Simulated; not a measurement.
# Energy along a hop: V_Mg in MgH₂

A Mg vacancy in MgH₂ (Pbcn), in a supercell of 48 atoms with charge −2. A path for a Mg atom between two relaxed sites was found by the nudged elastic band method with three images, the highest of which climbs to the saddle (r²SCAN). Points are images; the line only guides the eye.

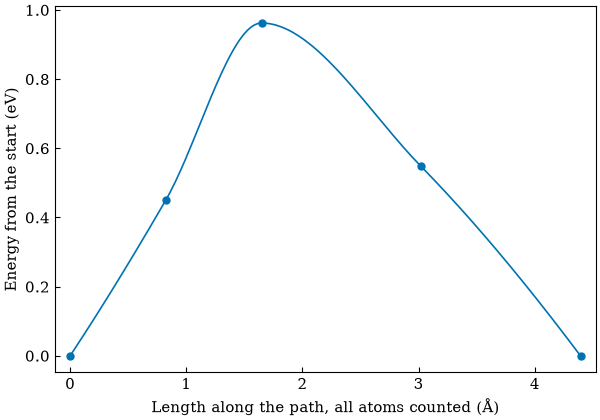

The barrier is 0.96 eV, the same both ways to within 0.01 eV. At the highest image the moving Mg atom is 1.70 Å from its nearest neighbour, an H atom, against 1.79 Å at the start. With an assumed attempt frequency of 10¹³ per second, that means about 7.5 hops per second at 400 K. Charged cells stand in a uniform background. The host's structure is taken as given; whether MgH₂ has it at room conditions isn't tested.

Unless a measurement is named, the values are calculated.

Cost of the run (nudged elastic band, r2SCAN, Mg15H32, 47 atoms, charge -2, k-mesh 1×1×1, cutoff 500 eV): 3.1 min of wall time on 4 threads of Arm Neoverse V1, shared host.
